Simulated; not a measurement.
HBr: geometry relaxation

System: HBr.
Method: RKS PBE0-D4/def2-TZVP.

Figures and captions count atoms from 1; the log counts them from 0 in places.

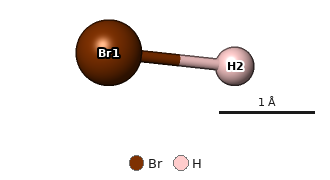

Figure 1. The input geometry (ball-and-stick view, seen at a tilt; atoms are numbered from 1 in the order of the input). Bond lengths as drawn: Br–H 1.42 Å.

### The input
```yaml
crystal:
  periodic: [false, false, false]
  atoms:
    - {symbol: Br, position_ang: [2.172142, 0.484745, -2.244551]}
    - {symbol: H, position_ang: [1.681312, 0.738683, -0.932682]}
basis:
  gaussian: {orbitals: def2-TZVP}
hamiltonian: {xc: pbe0, dispersion: d4}
relax: {f_tol: 0.005, max_steps: 200}
```

Hardware: 2 CPU threads, shared host.

Launch command:
```bash
dft run in.yaml --threads 2 --pin off --events-out ev --progress --plain --max-ram 4352MiB
```

### The program's output
```
Functional definition: PBE0
  name "PBE0"
  cite "Adamo & Barone, J. Chem. Phys. 110, 6158 (1999) doi:10.1063/1.478522"
  cite "Perdew, Burke & Ernzerhof, Phys. Rev. Lett. 77, 3865 (1996) doi:10.1103/PhysRevLett.77.3865"
  parent pbe
  parameter a = 0.25
  parameter kappa = 0.804
  parameter beta = 0.06672455060314922
  exchange = (1 - a)*pbe_x(kappa = kappa, mu = beta*pi^2/3) + a*exact_x
  correlation = pbe_c(beta = beta)
457 factors; their error is unknown
mean field evaluation 1: about -70054.0301 eV, gradient 6.5e0 eV
mean field evaluation 2: about -70054.0961 eV, gradient 3.6e0 eV
mean field evaluation 4: about -70054.1321 eV, gradient 7.0e-2 eV
mean field evaluation 8: about -70054.5727 eV, gradient 7.3e-3 eV
mean field -70054.57266700 eV, -2574.4580608173 hartree, gradient 2.1e-5 eV, S^2 0.000000; 0 other end points of the search recorded, 0 dependent functions left out
the calculation of the forces begins
reference -70054.57268428 eV, -2574.4580614523 hartree; 18, 18 occupied and 36, 36 virtual orbitals, 457 factors
relax step   1: F+E_penalty+E_count = -70054.57818730 eV  Δ(F+E_penalty+E_count) = +0.000e0 eV  max|allowed force component| = 7.072e-2 eV/Å  Δτ_max = 0.0000 Å  (24 SCF iters, accepted)
these checks for a lower state are left out or cut short: starts, cluster_reference, orbital_swaps, neighbouring_geometries, increment
457 factors; their error is unknown
mean field evaluation 16: about -70054.1322 eV, gradient 1.3e-4 eV
mean field -70054.57277832 eV, -2574.4580649082 hartree, gradient 9.2e-6 eV, S^2 0.000000; 0 other end points of the search recorded, 0 dependent functions left out
the calculation of the forces begins
reference -70054.57279559 eV, -2574.4580655432 hartree; 18, 18 occupied and 36, 36 virtual orbitals, 457 factors
relax step   2: F+E_penalty+E_count = -70054.57829781 eV  Δ(F+E_penalty+E_count) = -1.105e-4 eV  max|allowed force component| = 1.272e-2 eV/Å  Δτ_max = 0.0012 Å  (29 SCF iters, accepted)
these checks for a lower state are left out or cut short: starts, cluster_reference, orbital_swaps, neighbouring_geometries, increment
457 factors; their error is unknown
mean field -70054.57278216 eV, -2574.4580650494 hartree, gradient 9.1e-6 eV, S^2 0.000000; 0 other end points of the search recorded, 0 dependent functions left out
the calculation of the forces begins
reference -70054.57279944 eV, -2574.4580656843 hartree; 18, 18 occupied and 36, 36 virtual orbitals, 457 factors
relax step   3: F+E_penalty+E_count = -70054.57830148 eV  Δ(F+E_penalty+E_count) = -3.665e-6 eV  max|allowed force component| = 3.288e-5 eV/Å  Δτ_max = 0.0003 Å  (29 SCF iters, accepted)
457 factors; their error is unknown
mean field evaluation 32: about -70054.1322 eV, gradient 1.2e-4 eV
```

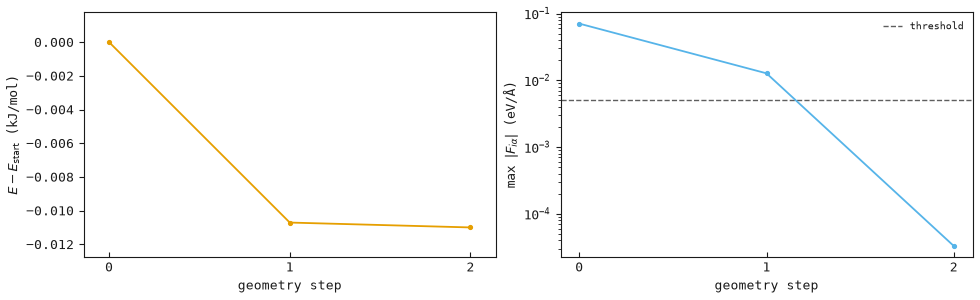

Figure 2. Progress of the relaxation, step by step (the first geometry is step 0 here and step 1 in the log). Over 2 geometry steps the energy falls by 0.01 kJ/mol. The largest force component goes from 0.071 to under 0.0001 eV/Å. No atom moves by more than 0.005 Å after the best rigid fit.

```
mean field -70054.57278216 eV, -2574.4580650494 hartree, gradient 9.1e-6 eV, S^2 0.000000; 1 other end points of the search recorded, 0 dependent functions left out
the calculation of the forces begins
reference -70054.57279944 eV, -2574.4580656843 hartree; 18, 18 occupied and 36, 36 virtual orbitals, 457 factors
Total energy: -70054.57831875 eV, -2574.4582685156 hartree
Atom 0 at     2.171630     0.485010    -2.243183 Å, force     0.000012    -0.000006    -0.000033 eV/Å
Atom 1 at     1.681824     0.738418    -0.934050 Å, force    -0.000012     0.000006     0.000033 eV/Å
Dipole moment:    -0.068388     0.035381     0.182783 e Å
```

### Trajectory as extended XYZ (Å, eV, eV/Å), 3 frames, from step=1 to step=3
```
2
Properties=species:S:1:pos:R:3:forces:R:3 step=1 energy=-70054.57819
Br    2.1721    0.4847   -2.2446   -0.0265   0.0137   0.0707
H     1.6813    0.7387   -0.9327    0.0265  -0.0137  -0.0707
2
Properties=species:S:1:pos:R:3:forces:R:3 step=2 energy=-70054.57830
Br    2.1717    0.4850   -2.2434   -0.0048   0.0025   0.0127
H     1.6817    0.7385   -0.9338    0.0048  -0.0025  -0.0127
2
Properties=species:S:1:pos:R:3:forces:R:3 step=3 energy=-70054.57830
Br    2.1716    0.4850   -2.2432    0.0000   0.0000   0.0000
H     1.6818    0.7384   -0.9341    0.0000   0.0000   0.0000
```

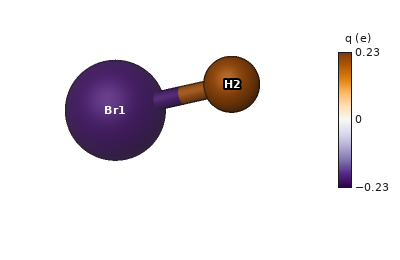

Figure 3. Mulliken charges, as the colour of each atom (ball-and-stick view, seen at a tilt; atoms are numbered from 1 in the order of the input). By element: Br −0.22 and H +0.22 e.

### Key numbers

| quantity | value |
| --- | --- |
| outcome | converged |
| total energy | −70054.5783 eV |
| mean-field energy | −70054.5728 eV |
| dispersion energy | −0.0055 eV |
| SCF solution under orbital rotations | stable |
| largest force (length of the vector) at the end | under 0.001 eV/Å |
| dipole moment | 0.95 D |
| wall time | 0.75 s (CPU time 1.2 s) |
| peak memory | 0.34 GiB |
